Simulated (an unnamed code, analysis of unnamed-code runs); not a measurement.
## V_P-V_S in monolayer ZnPS3: energy, spin and levels

Question: what does V_P-V_S cost in monolayer ZnPS3, which spin state does it take, and where do its states lie against the vacuum level? Model: a cell of 40 host atoms with 1 P and 1 S taken out, with vacuum above and below.

Main program and level: unnamed code; plane-wave PAW DFT, PBE; supercells relaxed in a periodic cell with vacuum, the primitive cell and the final single points with the Coulomb interaction cut along the normal.

## (1) The starting structure

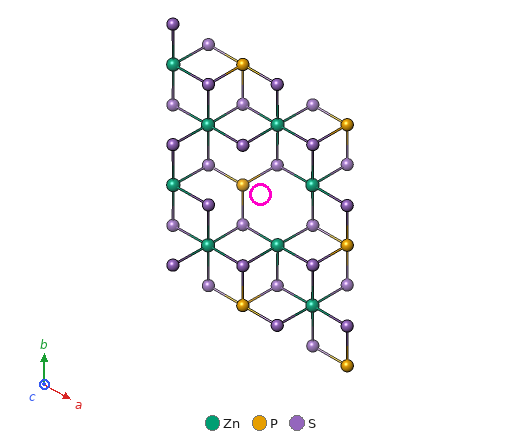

The starting structure, seen from above (zinc teal, phosphorus orange, sulfur purple). A ring marks the centre wherever it is empty. Some periodic images of atoms are drawn too.

The cell holds 38 atoms: 8 Zn, 7 P and 23 S. Its edges and angles: a = 12.024 Å, b = 12.024 Å, c = 33.000 Å, α = 90.0°, β = 90.0°, γ = 120.0°. It derives from ZnPS3 (ZnPS3 monolayer (from C2/m)), repeated 2×2×1. Vacuum lies along c. Nearest the centre at fractional (0.749, 0.334, 0.541): S27 at 2.63 Å, S28 at 2.63 Å, P23 at 2.66 Å, Zn22 at 2.99 Å, Zn11 at 2.99 Å, S25 at 3.44 Å, S26 at 3.44 Å, S19 at 3.65 Å.

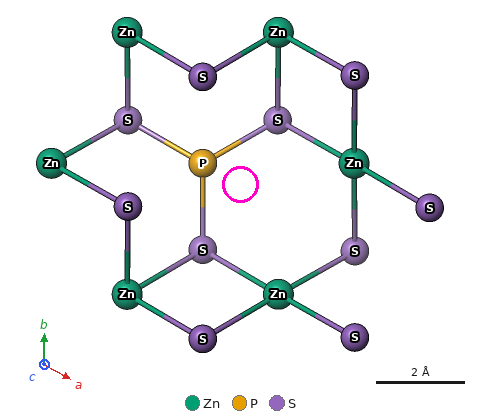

The atoms within 5 Å of the centre. A ring marks the centre wherever it is empty.

Coordinates:

```xyz
38
Lattice="12.0240 0.0004 0.0000 -6.0110 10.4136 0.0000 0.0000 0.0000 33.0000" Properties=species:S:1:pos:R:3
Zn   -0.0018    0.0011   16.5000
Zn    3.0027    1.7377   16.5000
P    -0.0022    3.4730   15.3946
P    -0.0024    3.4726   17.6054
S    -1.9847    3.4730   14.8841
S     0.9891    5.1899   14.8843
S     0.9890    1.7560   14.8841
S    -0.9936    5.1896   18.1159
S    -0.9937    1.7557   18.1157
S     1.9801    3.4726   18.1159
Zn   -3.0073    5.2079   16.5000
Zn   -0.0028    6.9445   16.5000
P    -3.0077    8.6798   15.3946
P    -3.0079    8.6794   17.6054
S    -4.9902    8.6798   14.8841
S    -2.0164   10.3967   14.8843
S    -2.0165    6.9628   14.8841
S    -3.9991   10.3964   18.1159
S    -3.9992    6.9626   18.1157
S    -1.0254    8.6794   18.1159
Zn    6.0102    0.0013   16.5000
Zn    9.0147    1.7379   16.5000
P     6.0098    3.4732   15.3946
S     4.0273    3.4732   14.8841
S     7.0011    5.1901   14.8843
S     7.0010    1.7562   14.8841
S     5.0184    5.1898   18.1159
S     5.0183    1.7559   18.1157
Zn    3.0046    5.2081   16.5000
Zn    6.0092    6.9447   16.5000
P     3.0043    8.6800   15.3946
P     3.0041    8.6796   17.6054
S     1.0217    8.6800   14.8841
S     3.9956   10.3969   14.8843
S     3.9955    6.9630   14.8841
S     2.0129   10.3966   18.1159
S     2.0128    6.9627   18.1157
S     4.9866    8.6796   18.1159
```

The cell's shortest repeat is 12.0 Å.

## (2) The perfect sheet

One layer is cut from the bulk crystal and relaxed, atoms and in-plane cell, with the Coulomb interaction cut along the normal so that the layer doesn't feel its images.

Contents of cell/input.yaml:

```yaml
crystal:
  lattice:
    - [6.01046, 0.0, 0.0]
    - [-3.004907, 5.205398, 0.0]
    - [0.0, 0.0, 27.233791]
  atoms:
    - { symbol: Zn, position: [0.0, 0.0, 0.5] }
    - { symbol: Zn, position: [0.666082, 0.333918, 0.5] }
    - { symbol: P, position: [0.3328634, 0.6667814, 0.459407] }
    - { symbol: P, position: [0.3332186, 0.6671366, 0.540593] }
    - { symbol: S, position: [0.00408, 0.666914, 0.4406291] }
    - { symbol: S, position: [0.6618726, 0.9957906, 0.4406832] }
    - { symbol: S, position: [0.332996, 0.337998, 0.4406291] }
    - { symbol: S, position: [0.333086, 0.99592, 0.5593709] }
    - { symbol: S, position: [0.0042094, 0.3381274, 0.5593168] }
    - { symbol: S, position: [0.662002, 0.667004, 0.5593709] }
  periodic: [true, true, false]
basis:
  ecutwfc: 420
  xc_grid: 2
hamiltonian:
  xc: pbe
kpoints:
  mp_grid: { grid: [7, 7, 1] }
scf:
  occupations: { method: fermi_dirac, width: 0.02 }
  max_iter: 80
relax:
  f_tol: 0.005
  max_steps: 60
  cell: {}
output:
  forces: true
checkpoint:
  write: "../cell.run"
  compress: false
  write_wavefunctions: false
  write_every: 100000
```

On the command line:

```bash
$ dft run input.yaml --threads 4 --pin off --max-ram 9420MiB --backend cpu --events-out ev --progress --plain --runs-dir out
```

Numbers of over 12 decimals in the logs are rounded to 6 here.

Log:

```text
[... repeated set-up lines and file paths are left out, and long positions are rounded to six places ...]
Warning: crystal.periodic: the lattice vector that does not repeat stood 0.000° off the slab's normal, 27.234 Å along it as the deck builds it. [...]
crystal.periodic: the lattice vector that does not repeat stood 0.000° off the slab's normal, 27.234 Å along it as the deck builds it. [...]
Engine: dft, aarch64-unknown-linux-gnu
Pseudopotentials: kind: paw
Pseudopotential: Zn, paw, valence charge 12, recommended cutoff 420 eV (normal), Zn.paw
Pseudopotential: P, paw, valence charge 5, recommended cutoff 420 eV (normal), P.paw
Pseudopotential: S, paw, valence charge 6, recommended cutoff 420 eV (normal), S.paw
Functional definition: PBE
  parameter kappa = 0.804
  parameter beta = 0.066725
  exchange = pbe_x(kappa = kappa, mu = beta*pi^2/3)
  correlation = pbe_c(beta = beta)
Crystal: 10 atoms, lattice volume = 946.977 Å³
Basis set: ecut = 420 eV, 18479 PW (Γ), exchange–correlation on 90×90×432 points (8 copies of the dense FFT grid, shifted against one another)
Bands: 45, of which v1, the nominal top of the filled ones, is band 35 counted from 1 (34 counted from 0)
Symmetry: 4 space group operations
Space group: C2/m (ITA 12), of the structure as read, at distance tolerance 9.8e-5 Å
k-points: 16 of 49
Non-local potential: Zn, projectors of the file, l = 0: 2, l = 1: 2, l = 2: 3, l = 3: 1
Non-local potential: P, projectors of the file, l = 0: 2, l = 1: 2, l = 2: 2
Non-local potential: S, projectors of the file, l = 0: 2, l = 1: 2, l = 2: 2
PAW form: soft (Blöchl's): semilocal exchange-correlation on the pseudo side does not see the compensation charge
PAW one-centre angular grid: Zn, 590 points (default); XC on 64 Gauss nodes
PAW one-centre angular grid: P, 110 points (default); XC on 64 Gauss nodes
PAW one-centre angular grid: S, 110 points (default); XC on 64 Gauss nodes
Initial density: superposition of atomic densities (neutral atoms: chi_scale 0, normalization atom), corrected by the library's trained network
Initial wavefunctions: pseudopotential atomic-orbital guess
Functional: x = pbe(κ = 0.804, μ = 0.219515), c = pbe(β = 0.066725)
SCF iter   1: F=—  HF=-13565.896837 eV  |F-HF|=—  |Δ(HF+E_count)|=         —  Δρ=6.49e-4  dr2=7.33e-3  ethr=1.77e-3  ⟨swp⟩=16.4  Hψ=5392  notcnv=0
preconditioner: auto → Resta (q_TF=auto, 1.767 Å⁻¹)  ε∞=2.0  [insulator: Δε(μ)=2.189 eV  Ē_g=9.980 eV  σ=0.020 eV  W_gap=1.00  n_scr=94 (ndim 8)  ℏωp=10.1 eV  f_vac=0.762  D(μ)=0.00/eV (n_scr^D=0)  ε∞_Penn≈2.0  vacuum switching on, ρ_ref=7.2e-3 e/Å³]
SCF iter   2: F=—  HF=-13565.895698 eV  |F-HF|=—  |Δ(HF+E_count)|=   1.14e-3  Δρ=3.95e-4  dr2=1.86e-3  ethr=1.05e-5  ⟨swp⟩=4.2  Hψ=2298  notcnv=0  defer=54
[...]
basis re-selected at this cell: Δ(F+E_penalty+E_count) = -1.931e-5 eV, ΔP = +0.000 N/m vs the last step (what re-selecting the basis moved, of the pressure what is left beyond the Pulay correction that the steps carried, after the strain that the cell walked [...]
SCF converged after 6 iterations
Free energy (F): -13565.899082 eV
Harris-Foulkes:  -13565.899082 eV  (|F-HF|=2.55e-9)
Internal energy: -13565.899082 eV  (E = F + TS)
E sigma→0 (E₀):  -13565.899082 eV
Fermi energy:    -5.078889 eV
--- Per-component energies (eV) ---
  E_band       = -839.128126
  E_kinetic    = 1045.387721
  E_local      = -90022.257973  (includes V_loc(G=0)·N_el)
  E_nonlocal   = 1471.974221
  E_hartree    = 44131.581124
  E_xc         = -978.192796
  E_vxc        = -747.620052  (∫ρ·V_xc dr)
  E_paw        = -8402.481382  (= ΣΔE_a)
  E_vpaw       = -849.773812  (= ΣTr[D̂ρ^β])
  E_aug_tail   = -0.000733  (compensation charges beyond the density's cutoff)
  E_ewald      = 39188.090735
  E_smearing   = -0.000000  (= −TS)
  E_closure    = -0.000000  (closes the sum)
  Σ components = -13565.899082   (vs F -13565.899082, Δ=0.00e0)
--- Forces (eV/Å), atoms counted from 1 ---
  atom   1  Zn    -0.00179601     0.00103700     0.00000000
  atom   2  Zn     0.00179601    -0.00103700    -0.00000000
  atom   3  P     -0.00025929    -0.00044907     0.00217746
  atom   4  P      0.00025929     0.00044907    -0.00217746
  atom   5  S      0.00042035    -0.00021946    -0.00049534
  atom   6  S      0.00028554     0.00049454     0.00030332
  atom   7  S     -0.00040021     0.00025433    -0.00049534
  atom   8  S      0.00040021    -0.00025433     0.00049534
  atom   9  S     -0.00028554    -0.00049454    -0.00030332
  atom  10  S     -0.00042035     0.00021946     0.00049534
  max |Σ_I F_I| component: 0.00e0 eV/Å
--- 2D stress c σ (N/m, compression-positive) ---
        0.000905      -0.000945      -0.000000
       -0.000945      -0.000186       0.000000
       -0.000000       0.000000       0.000000
  P = ½ c Tr σ = 0.0004 N/m
--- Relaxed structure (4 steps of the walk, 4 accepted, 1 SCFs on fresh bases) ---
  F+E_penalty+E_count = -13565.89908230 eV   max|allowed force component| = 2.177e-3 eV/Å   (the final SCF, on the basis selected at the relaxed cell)
  cell:  # Å, volume = 947.4955 Å³
    - [6.011995, 0.00019323, 0]
    - [-3.005507, 5.206823, 0]
    - [0, 0, 30.267579]
  atoms:
    - { symbol: Zn, position: [-0.000204, 0.000204, 0.449884] }
    - { symbol: Zn, position: [0.666286, 0.333714, 0.449884] }
    - { symbol: P, position: [0.333080, 0.666998, 0.413362] }
    - { symbol: P, position: [0.333002, 0.666920, 0.486406] }
    - { symbol: S, position: [0.003320, 0.667009, 0.396496] }
    - { symbol: S, position: [0.662803, 0.996721, 0.396504] }
    - { symbol: S, position: [0.333091, 0.337238, 0.396496] }
    - { symbol: S, position: [0.332991, 0.996680, 0.503272] }
    - { symbol: S, position: [0.003279, 0.337197, 0.503263] }
    - { symbol: S, position: [0.662762, 0.666909, 0.503272] }
```

It took 72 s on 4 threads of Arm Neoverse V1, shared host; peak memory 1.8 GiB.

The in-plane vectors went from 6.010 and 6.010 Å, as in the bulk, to 6.012 and 6.012 Å; the layer is 3.23 Å thick between its outer atoms.

## (3) Does the sheet stay flat and symmetric?

The defect-free supercell is relaxed from atoms displaced by 0.08 Å at random. A buckling or a charge-density wave of the sheet itself would otherwise be counted to the defect.

Contents of pristine.relax/input.yaml:

```yaml
crystal:
  lattice:
    - [12.02398906, 0.0003864593, 0.0]
    - [-6.0110136695, 10.4136462264, 0.0]
    - [0.0, 0.0, 15.0]
  atoms:
    - { symbol: Zn, position: [-0.0001021744, 0.0001021744, 0.5] }
    - { symbol: Zn, position: [0.3331431744, 0.1668568256, 0.5] }
    - { symbol: P, position: [0.1665401339, 0.3334991339, 0.426304198] }
    - { symbol: P, position: [0.1665008661, 0.3334598661, 0.573695802] }
[... 30 atom lines left out ...]
    - { symbol: S, position: [0.5016599612, 0.8335042883, 0.3922714022] }
    - { symbol: S, position: [0.831401313, 0.998360313, 0.3922885452] }
    - { symbol: S, position: [0.6665452883, 0.6686189612, 0.3922714022] }
    - { symbol: S, position: [0.6664957117, 0.9983400388, 0.6077285978] }
    - { symbol: S, position: [0.501639687, 0.668598687, 0.6077114548] }
    - { symbol: S, position: [0.8313810388, 0.8334547117, 0.6077285978] }
basis:
  ecutwfc: 420
  xc_grid: 2
hamiltonian:
  xc: pbe
kpoints:
  mp_grid: { grid: [1, 1, 1] }
scf:
  occupations: { method: fermi_dirac, width: 0.01 }
  max_iter: 80
output:
  forces: true
relax:
  f_tol: 0.015
  max_steps: 100
  random_displacement: { amplitude: 0.08, seed: 7485 }
```

Log:

```text
[...]
Crystal: 40 atoms, lattice volume = 1878.238 Å³
Basis set: ecut = 420 eV, 36561 PW (Γ), exchange–correlation on 162×162×216 points (8 copies of the dense FFT grid, shifted against one another)
Bands: 180, of which v1, the nominal top of the filled ones, is band 140 counted from 1 (139 counted from 0)
Symmetry: 1 space group operations
k-points: 1
[...]
SCF iter   1: F=—  HF=-54261.624659 eV  |F-HF|=—  |Δ(HF+E_count)|=         —  Δρ=1.37e-3  dr2=7.83e-2  ethr=1.77e-3  ⟨swp⟩=10.0  Hψ=1056  notcnv=0  defer=10
[...]
SCF iter   6: F=-54261.634827 eV  HF=-54261.634825 eV  |F-HF|=2.15e-6  |Δ(HF+E_count)|=   4.49e-6  Δρ=1.35e-5  dr2=2.65e-6  ethr=2.01e-9  ⟨swp⟩=5.0  Hψ=711  notcnv=0
SCF 1 converged in 6 iterations: F = -54261.634827 eV  dr2 = 2.65e-6
[...]
- { symbol: Zn, position: [-0.000121, 0.499980, 0.500342] }
    - { symbol: Zn, position: [0.333128, 0.666263, 0.500372] }
    - { symbol: P, position: [0.166468, 0.833110, 0.426553] }
    - { symbol: P, position: [0.166318, 0.832950, 0.574224] }
    - { symbol: S, position: [0.001430, 0.833219, 0.392551] }
    - { symbol: S, position: [0.331610, 0.998339, 0.392926] }
[...]
- { symbol: Zn, position: [0.499658, -0.000422, 0.500509] }
    - { symbol: Zn, position: [0.832996, 0.166520, 0.500103] }
    - { symbol: P, position: [0.666296, 0.332965, 0.426378] }
    - { symbol: P, position: [0.666499, 0.333130, 0.574043] }
[...]
- { symbol: Zn, position: [0.499879, 0.499455, 0.500170] }
    - { symbol: Zn, position: [0.833077, 0.666457, 0.499676] }
    - { symbol: P, position: [0.666240, 0.833062, 0.426122] }
    - { symbol: P, position: [0.666482, 0.833016, 0.573787] }
[...]
- { symbol: S, position: [0.666254, 0.667967, 0.392206] }
    - { symbol: S, position: [0.666480, 0.998097, 0.607794] }
    - { symbol: S, position: [0.501494, 0.667847, 0.607725] }
    - { symbol: S, position: [0.831754, 0.833101, 0.607376] }
[key lines of the parts left out:]
SCF converged after 7 iterations
Free energy (F): -54263.066104 eV
Fermi energy:    -0.205067 eV
```

The job ended after 34 s (4 threads; peak memory 1.5 GiB).

At the zone centre alone the symmetric supercell lies within 14 meV an atom of the primitive cell's dense mesh.

It ends 0.002 eV below the symmetric cell, so the symmetric sheet is kept as the host.

## (4) Band edges against the vacuum level

With the interaction cut along the normal, the potential far from the sheet is the zero of energy, so band edges and defect states of different cells share one scale, as long as a cell has no dipole along the normal.

Contents of host/input.yaml:

```yaml
crystal:
  lattice:
    - [6.01199453, 0.0001932297, 0.0]
    - [-3.0055068347, 5.2068231132, 0.0]
    - [0.0, 0.0, 33.0]
  atoms:
    - { symbol: Zn, position: [-0.0002043488, 0.0002043488, 0.5] }
    - { symbol: Zn, position: [0.6662863488, 0.3337136512, 0.5] }
    - { symbol: P, position: [0.3330802678, 0.6669982678, 0.4665019082] }
    - { symbol: P, position: [0.3330017322, 0.6669197322, 0.5334980918] }
    - { symbol: S, position: [0.0033199224, 0.6670085765, 0.4510324555] }
    - { symbol: S, position: [0.662802626, 0.996720626, 0.4510402478] }
    - { symbol: S, position: [0.3330905765, 0.3372379224, 0.4510324555] }
    - { symbol: S, position: [0.3329914235, 0.9966800776, 0.5489675445] }
    - { symbol: S, position: [0.003279374, 0.337197374, 0.5489597522] }
    - { symbol: S, position: [0.6627620776, 0.6669094235, 0.5489675445] }
  periodic: [true, true, false]
basis:
  ecutwfc: 420
  xc_grid: 2
hamiltonian:
  xc: pbe
kpoints:
  mp_grid: { grid: [2, 2, 1] }
  band_path: { path: [VBM, CBM], npoints: 1 }
scf:
  occupations: { method: fixed }
  max_iter: 80
output:
  forces: true
  eigenvalues: true
  write_potential: true
  volumetric_format: npy
```

Log:

```text
[...]
Crystal: 10 atoms, lattice volume = 1033.031 Å³
Basis set: ecut = 420 eV, 20073 PW (Γ), exchange–correlation on 90×90×450 points (8 copies of the dense FFT grid, shifted against one another)
Bands: 45, of which v1, the nominal top of the filled ones, is band 35 counted from 1 (34 counted from 0)
Symmetry: 4 space group operations
[...]
k-points: 3 of 4
[...]
SCF iter   1: F=—  HF=-13565.766021 eV  |F-HF|=—  |Δ(HF+E_count)|=         —  Δρ=8.73e-4  dr2=1.55e-2  ethr=1.77e-3  ⟨swp⟩=7.3  Hψ=706  notcnv=0  defer=24
[...]
SCF iter   8: F=-13565.766090 eV  HF=-13565.766090 eV  |F-HF|=2.39e-8  |Δ(HF+E_count)|=   4.71e-8  Δρ=7.99e-7  dr2=9.82e-9  ethr=1.43e-10  ⟨swp⟩=32.3  Hψ=1827  notcnv=0
SCF 1 converged in 8 iterations: F = -13565.766090 eV  dr2 = 9.82e-9
[...]
NSCF: frozen V_eff on 13 k-points
[...]
SCF converged after 8 iterations
Free energy (F): -13565.766090 eV
[...]
Internal energy: -13565.766090 eV  (E = F + TS)
E sigma→0 (E₀):  -13565.766090 eV
Fermi energy:    -6.352732 eV
[...]
--- Forces (eV/Å), atoms counted from 1 ---
  atom   1  Zn    -0.00173592     0.00100230     0.00000000
  atom   2  Zn     0.00173592    -0.00100230     0.00000000
  atom   3  P     -0.00023543    -0.00040775    -0.03895941
  atom   4  P      0.00023543     0.00040775     0.03895941
  atom   5  S     -0.04876190    -0.00017267     0.00795440
  atom   6  S      0.02484177     0.04302412     0.00886608
  atom   7  S      0.02422878    -0.04231688     0.00795440
  atom   8  S     -0.02422878     0.04231688    -0.00795440
  atom   9  S     -0.02484177    -0.04302412    -0.00886608
  atom  10  S      0.04876190     0.00017267    -0.00795440
  max |Σ_I F_I| component: 6.94e-18 eV/Å
--- Band table (eV) ---
[...]
[... further k-points left out ...]
  ° read free of the cell's end (the report's vacuum.weakly_bound_levels)
```

Run time: 27 s. Hardware: 4 threads; peak memory 1.4 GiB; 1.7 min of CPU time.

In the SCF lines HF is the Harris–Foulkes energy and dr2 the Hartree energy of the density residual, in eV; the loop may stop once dr2 is under the threshold and the program's other checks hold. Hψ counts applications of the Hamiltonian.

The band edges were searched for over the zone, on the density of this mesh. The valence top lies 6.09 eV and the conduction bottom 4.01 eV below the vacuum level: a gap of 2.08 eV.

[end of part 1 of 3]

[Logs are printed without paths, hosts, clocks, repeated set-up lines and the standing remarks that a program may print on its own settings, such as how far it seeks lower states.]

[Hosts, paths, dates, database ids (printed as entryN), source tags and the programs' standing remarks are cut or masked in the printed files.]

[Maps of the electrostatic potential energy from the unnamed code leave out the sawtooth potential of an applied field or a dipole correction, so their vacuum need not be flat.]
